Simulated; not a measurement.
# C₂H₆Cl₂O₂Si: one molecule under many settings, part 2 of 2

Gaussian basis; the settings change from run to run. The steps go on from the part before.

**6. BLYP/STO-3G**

Options: unrestricted orbitals, atoms shaken by 0.15 Å, D3(BJ) dispersion.

Input file in.yaml:

```yaml
crystal:
  periodic: [false, false, false]
  atoms:
    - {symbol: C, position_ang: [1.145440, -0.334414, -1.974652]}
    - {symbol: O, position_ang: [0.681490, -0.333309, -0.871246]}
    - {symbol: Si, position_ang: [-0.303397, 0.990829, 0.001503]}
    - {symbol: Cl, position_ang: [-2.258668, 0.056039, -0.853805]}
    - {symbol: Cl, position_ang: [0.120436, 2.739547, -0.764269]}
    - {symbol: O, position_ang: [-0.334422, 0.951429, 1.432448]}
    - {symbol: C, position_ang: [-0.422386, -0.266057, 2.258388]}
    - {symbol: H, position_ang: [1.845813, -1.457365, -2.290762]}
    - {symbol: H, position_ang: [1.862389, 0.454599, -2.552085]}
    - {symbol: H, position_ang: [0.260061, -0.674276, -2.303199]}
    - {symbol: H, position_ang: [-0.281295, -0.190873, 3.389029]}
    - {symbol: H, position_ang: [-1.672848, -0.681530, 2.205773]}
    - {symbol: H, position_ang: [0.373192, -0.950169, 2.201979]}
basis:
  gaussian: {orbitals: STO-3G}
magnetization: {spin_polarized: true, initial_magnetization: 0}
hamiltonian: {xc: {name: BLYP}, dispersion: d3bj}
```

Started as:

```console
> dft run in.yaml --threads 4 --pin off --events-out ev --progress --plain --max-ram 11315MiB
```

Output:

```text
Functional definition: BLYP
  name "BLYP"
  cite "Becke, Phys. Rev. A 38, 3098 (1988) doi:10.1103/PhysRevA.38.3098"
  cite "Lee, Yang & Parr, Phys. Rev. B 37, 785 (1988) doi:10.1103/PhysRevB.37.785"
  parameter beta = 0.0042
  parameter a = 0.04918
  parameter b = 0.132
  parameter c = 0.2533
  parameter d = 0.349
  exchange = b88_x(beta = beta)
  correlation = lyp_c(a = a, b = b, c = c, d = d)
670 factors; integrals over basis functions are off by at most 3.8e-5 eV
mean field evaluation 1: about -38725.0797 eV, gradient 2.6e1 eV
mean field evaluation 2: about -38714.0362 eV, gradient 4.8e1 eV
mean field evaluation 4: about -38730.8033 eV, gradient 4.6e0 eV
mean field evaluation 8: about -38730.7945 eV, gradient 1.5e-1 eV
mean field evaluation 16: about -38730.7946 eV, gradient 5.0e-5 eV
mean field -38730.79463908 eV, -1423.3304503107 hartree, gradient 5.0e-5 eV, S^2 0.000000; 0 other end points of the search recorded, 0 dependent functions left out
reference -38730.79495925 eV, -1423.3304620768 hartree; 41, 41 occupied and 12, 12 virtual orbitals, 670 factors
Total energy: -38731.55633112 eV, -1423.3584419769 hartree
```

Run time: 0.95 s. Hardware: 4 threads of Arm Neoverse V2, shared host.

⟨S²⟩ 0.000.

**7. r2SCAN/pcseg-2**

Set apart from the defaults: charge -1, multiplicity 2, D4 dispersion.

Input file in.yaml:

```yaml
crystal:
  periodic: [false, false, false]
  atoms:
    - {symbol: C, position_ang: [1.010202, -0.515426, -2.035920]}
    - {symbol: O, position_ang: [0.777511, -0.210710, -0.675153]}
    - {symbol: Si, position_ang: [-0.318813, 0.823450, -0.097719]}
    - {symbol: Cl, position_ang: [-2.167150, 0.284808, -0.791320]}
    - {symbol: Cl, position_ang: [0.063832, 2.720988, -0.703767]}
    - {symbol: O, position_ang: [-0.282113, 0.811083, 1.509299]}
    - {symbol: C, position_ang: [-0.528947, -0.319269, 2.326143]}
    - {symbol: H, position_ang: [1.779919, -1.285997, -2.077343]}
    - {symbol: H, position_ang: [1.361031, 0.367538, -2.577490]}
    - {symbol: H, position_ang: [0.101544, -0.891828, -2.514286]}
    - {symbol: H, position_ang: [-0.465140, 0.004588, 3.364708]}
    - {symbol: H, position_ang: [-1.527497, -0.725219, 2.140798]}
    - {symbol: H, position_ang: [0.215920, -1.098807, 2.146949]}
basis:
  gaussian: {orbitals: pcseg-2}
total_charge: -1
magnetization: {spin_polarized: true, initial_magnetization: 1}
hamiltonian: {xc: {name: r2SCAN}, dispersion: d4}
output: {forces: true}
```

The command is unchanged.

Output, shortened:

```text
Functional definition: r2SCAN
  name "r2SCAN"
  cite "Furness, Kaplan, Ning, Perdew & Sun, J. Phys. Chem. Lett. 11, 8208 (2020) doi:10.1021/acs.jpclett.0c02405"
  cite "Furness, Kaplan, Ning, Perdew & Sun, J. Phys. Chem. Lett. 11, 9248 (2020) doi:10.1021/acs.jpclett.0c03077"
  parent r2scan
[...]
1738 factors; their error is unknown
[...]
mean field -39190.95276417 eV, -1440.2409495013 hartree, gradient 1.2e-5 eV, S^2 0.751356; 8 other end points of the search recorded, 0 dependent functions left out
[...]
reference -39190.95278378 eV, -1440.2409502222 hartree; 42, 41 occupied and 264, 265 virtual orbitals, 1738 factors
Total energy: -39191.06232555 eV, -1440.2449758079 hartree
Atom 0 at     1.010202    -0.515426    -2.035920 Å, force     0.024715    -0.028243    -0.181625 eV/Å
Atom 1 at     0.777511    -0.210710    -0.675153 Å, force    -0.101437     0.323587     0.384701 eV/Å
[...]
Atom 3 at    -2.167150     0.284808    -0.791320 Å, force    -0.469665     0.008990    -0.089345 eV/Å
Atom 4 at     0.063832     2.720988    -0.703767 Å, force     0.061016     0.538610     0.015872 eV/Å
Atom 5 at    -0.282113     0.811083     1.509299 Å, force     0.095220     0.552252    -0.418348 eV/Å
Atom 6 at    -0.528947    -0.319269     2.326143 Å, force     0.015360    -0.219448     0.120277 eV/Å
Atom 7 at     1.779919    -1.285997    -2.077343 Å, force     0.165455    -0.201943     0.022126 eV/Å
Atom 8 at     1.361031     0.367538    -2.577490 Å, force     0.052970     0.109026    -0.101881 eV/Å
Atom 9 at     0.101544    -0.891828    -2.514286 Å, force    -0.116560    -0.078828    -0.072031 eV/Å
Atom 10 at    -0.465140     0.004588     3.364708 Å, force    -0.009889     0.027363     0.253925 eV/Å
Atom 11 at    -1.527497    -0.725219     2.140798 Å, force    -0.173552    -0.098384    -0.003779 eV/Å
Atom 12 at     0.215920    -1.098807     2.146949 Å, force     0.097074    -0.140817    -0.029430 eV/Å
Dipole moment:    -0.469534     0.882174    -0.406512 e Å
```

It took 52 s on 4 threads of Arm Neoverse V2, shared host; peak memory 1.4 GiB.

Largest force 0.876 eV/Å, ⟨S²⟩ 0.751.

**8. SVWN5/ANO-RCC-VTZP**

Set apart from the defaults: a point charge of 2.00 e beside it.

in.yaml, as its differences from that of step 7:

```diff
@@ -17,6 +17,4 @@
 basis:
-  gaussian: {orbitals: pcseg-2}
-total_charge: -1
-magnetization: {spin_polarized: true, initial_magnetization: 1}
-hamiltonian: {xc: {name: r2SCAN}, dispersion: d4}
+  gaussian: {orbitals: ANO-RCC-VTZP, point_charges: [{charge: 2.00, position_ang: [5.554, -0.271, -0.253]}]}
+hamiltonian: {xc: {name: SVWN5}}
 output: {forces: true}
```

Same command.

Output, shortened:

```text
Functional definition: SVWN5
  name "SVWN5"
  cite "Dirac, Proc. Camb. Phil. Soc. 26, 376 (1930) doi:10.1017/S0305004100016108"
  cite "Slater, Phys. Rev. 81, 385 (1951) doi:10.1103/PhysRev.81.385"
  cite "Vosko, Wilk & Nusair, Can. J. Phys. 58, 1200 (1980) doi:10.1139/p80-159"
[...]
2199 factors; their error is unknown
[...]
mean field -39133.76705146 eV, -1438.1394133212 hartree, gradient 5.0e-5 eV, S^2 0.000000; 0 other end points of the search recorded, 0 dependent functions left out
[...]
reference -39133.76713351 eV, -1438.1394163366 hartree; 41, 41 occupied and 265, 265 virtual orbitals, 2199 factors
Total energy: -39133.76713351 eV, -1438.1394163366 hartree
Relativity: scalar
Atom 0 at     1.010202    -0.515426    -2.035920 Å, force    -0.248440     0.297554     0.567818 eV/Å
Atom 1 at     0.777511    -0.210710    -0.675153 Å, force     1.054710    -0.487492    -0.228832 eV/Å
[...]
Atom 3 at    -2.167150     0.284808    -0.791320 Å, force     0.512193     0.036032     0.082749 eV/Å
Atom 4 at     0.063832     2.720988    -0.703767 Å, force     0.182574    -0.189679     0.024879 eV/Å
Atom 5 at    -0.282113     0.811083     1.509299 Å, force     0.377420    -0.028552    -0.036584 eV/Å
Atom 6 at    -0.528947    -0.319269     2.326143 Å, force    -0.038084     0.300722    -0.178009 eV/Å
Atom 7 at     1.779919    -1.285997    -2.077343 Å, force     0.198556    -0.434824    -0.087563 eV/Å
Atom 8 at     1.361031     0.367538    -2.577490 Å, force     0.006208     0.328320    -0.242026 eV/Å
Atom 9 at     0.101544    -0.891828    -2.514286 Å, force    -0.193261    -0.128186    -0.177430 eV/Å
Atom 10 at    -0.465140     0.004588     3.364708 Å, force    -0.016822     0.075836     0.269751 eV/Å
Atom 11 at    -1.527497    -0.725219     2.140798 Å, force    -0.250890    -0.109463    -0.048541 eV/Å
Atom 12 at     0.215920    -1.098807     2.146949 Å, force     0.189605    -0.276287    -0.054408 eV/Å
Dipole moment:    -0.476711    -0.306758    -0.002794 e Å
```

Wall time 8 s (4 threads of Arm Neoverse V2, shared host); peak memory 0.86 GiB.

Largest force 1.644 eV/Å, dipole 2.72 D.

**9. BHLYP/STO-3G**

This run has a grid of angular degree 47, D3(BJ) dispersion.

in.yaml, as its differences from that of step 8:

```diff
@@ -17,4 +17,4 @@
 basis:
-  gaussian: {orbitals: ANO-RCC-VTZP, point_charges: [{charge: 2.00, position_ang: [5.554, -0.271, -0.253]}]}
-hamiltonian: {xc: {name: SVWN5}}
+  gaussian: {orbitals: STO-3G, final_grid: {core_spheres: 20, valence_spheres: 16, degree: 47}}
+hamiltonian: {xc: {name: BHLYP}, dispersion: d3bj}
 output: {forces: true}
```

Same command.

Output, shortened:

```text
Functional definition: BHLYP
  name "BHLYP"
  cite "Becke, J. Chem. Phys. 98, 1372 (1993) doi:10.1063/1.464304"
  cite "Becke, Phys. Rev. A 38, 3098 (1988) doi:10.1103/PhysRevA.38.3098"
  cite "Lee, Yang & Parr, Phys. Rev. B 37, 785 (1988) doi:10.1103/PhysRevB.37.785"
[...]
668 factors; integrals over basis functions are off by at most 3.0e-5 eV
[...]
mean field -38744.39288820 eV, -1423.8301767485 hartree, gradient 2.7e-5 eV, S^2 0.000000; 0 other end points of the search recorded, 0 dependent functions left out
[...]
reference -38744.39305126 eV, -1423.8301827410 hartree; 41, 41 occupied and 12, 12 virtual orbitals, 668 factors
Total energy: -38744.91477100 eV, -1423.8493555877 hartree
Atom 0 at     1.010202    -0.515426    -2.035920 Å, force    -0.398424     0.406973    -0.070669 eV/Å
[...]
Atom 3 at    -2.167150     0.284808    -0.791320 Å, force    -1.277105    -0.342589    -0.482876 eV/Å
Atom 4 at     0.063832     2.720988    -0.703767 Å, force     0.278852     1.419565    -0.334627 eV/Å
Atom 5 at    -0.282113     0.811083     1.509299 Å, force     0.473249     1.416595     0.945712 eV/Å
Atom 6 at    -0.528947    -0.319269     2.326143 Å, force    -0.096201    -0.207941    -0.579520 eV/Å
Atom 7 at     1.779919    -1.285997    -2.077343 Å, force     0.270681    -0.277686    -0.095659 eV/Å
Atom 8 at     1.361031     0.367538    -2.577490 Å, force     0.138008     0.207448    -0.407560 eV/Å
Atom 9 at     0.101544    -0.891828    -2.514286 Å, force    -0.233717    -0.155305    -0.375753 eV/Å
Atom 10 at    -0.465140     0.004588     3.364708 Å, force     0.014854     0.045553     0.402016 eV/Å
Atom 11 at    -1.527497    -0.725219     2.140798 Å, force    -0.335317    -0.325017     0.083418 eV/Å
Atom 12 at     0.215920    -1.098807     2.146949 Å, force     0.179820    -0.453488     0.101652 eV/Å
Dipole moment:     0.314416    -0.540519     0.144221 e Å
```

It took 1.4 s on 4 threads of Arm Neoverse V2, shared host.

Largest force 1.768 eV/Å, dipole 3.08 D.

**10. r2SCAN/aug-pcseg-2**

Set apart from the defaults: finite nuclei, D3(BJ) dispersion, the search for lower states set to full.

in.yaml, as its differences from that of step 9:

```diff
@@ -17,4 +17,4 @@
 basis:
-  gaussian: {orbitals: STO-3G, final_grid: {core_spheres: 20, valence_spheres: 16, degree: 47}}
-hamiltonian: {xc: {name: BHLYP}, dispersion: d3bj}
-output: {forces: true}
+  gaussian: {orbitals: aug-pcseg-2, nuclear_model: gaussian}
+hamiltonian: {xc: {name: r2SCAN}, dispersion: d3bj}
+scf: {lower_state_search: full}
```

Launched as before.

Output, shortened:

```text
Warning: the engine holds no damping parameters fitted to this dispersion correction and functional, so the run takes those fitted to r2scan beside the three-body term, which d3bj leaves out (hamiltonian.dispersion, under Limitations)
Functional definition: r2SCAN
  name "r2SCAN"
  cite "Furness, Kaplan, Ning, Perdew & Sun, J. Phys. Chem. Lett. 11, 8208 (2020) doi:10.1021/acs.jpclett.0c02405"
  cite "Furness, Kaplan, Ning, Perdew & Sun, J. Phys. Chem. Lett. 11, 9248 (2020) doi:10.1021/acs.jpclett.0c03077"
  parent r2scan
[...]
2140 factors; their error is unknown
[...]
mean field -39192.68285139 eV, -1440.3045290340 hartree, gradient 6.8e-5 eV, S^2 0.000000; 0 other end points of the search recorded, 0 dependent functions left out
reference -39192.68288104 eV, -1440.3045301237 hartree; 41, 41 occupied and 431, 431 virtual orbitals, 2140 factors
Total energy: -39192.79076310 eV, -1440.3084947160 hartree
```

Wall time 16 s (4 threads of Arm Neoverse V2, shared host); peak memory 1.3 GiB.

**11. The runs in one table**

| level | charge | multiplicity | geometry | functions | energy (eV) | time |
| --- | --- | --- | --- | --- | --- | --- |
| PBEsol/aug-cc-pVDZ | 1 | 2 | relaxed | 227 | -39088.124 | 40 s |
| B3LYP/ANO-RCC-VTZP | 0 | 1 | shaken | 306 | -39297.141 | 7 s |
| RPBE/def2-mTZVP | 0 | 1 | relaxed | 170 | -39192.675 | 8 s |
| SPW92/def2-TZVPP | 0 | 1 | shaken | 334 | -39035.608 | 3.1 s |
| BLYP/STO-3G | 0 | 1 | shaken | 53 | -38731.556 | 0.95 s |
| r2SCAN/pcseg-2 | -1 | 2 | relaxed | 306 | -39191.062 | 52 s |
| SVWN5/ANO-RCC-VTZP | 0 | 1 | relaxed, point charge | 306 | -39133.767 | 8 s |
| BHLYP/STO-3G | 0 | 1 | relaxed | 53 | -38744.915 | 1.4 s |
| r2SCAN/aug-pcseg-2 | 0 | 1 | relaxed | 472 | -39192.791 | 16 s |

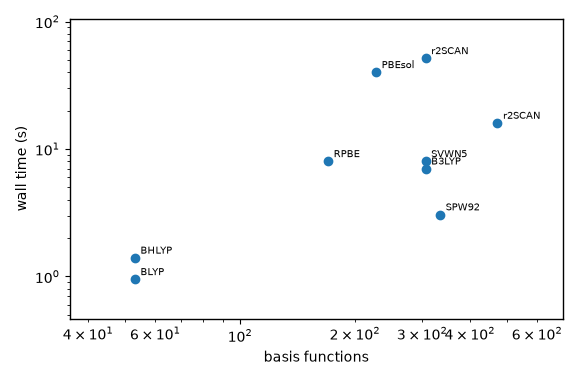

Wall time against the number of basis functions (shared host).

**12. Outcome**

What follows sums up all 2 parts.

| quantity | value |
| --- | --- |
| runs | 9 |
| quickest | BLYP/STO-3G, 0.95 s |
| slowest | r2SCAN/pcseg-2, 52 s |
| spread of total energies, same state and geometry | 447.9 eV |
| dipole, same state and geometry | 2.07 to 3.08 D |

**Reading.** r2SCAN/pcseg-2 took 54 times as long as BLYP/STO-3G. The jobs differ in tasks and options as well as level. Total energies at one charge and spin differ by 448 eV between levels, so only differences within one level mean anything. At the PBE0-D4/def2-TZVP geometry and in the same state, the sound runs without point charges leave forces up to 1.77 eV/Å (BHLYP/STO-3G), against 3.3 eV/Å where the atoms were moved.
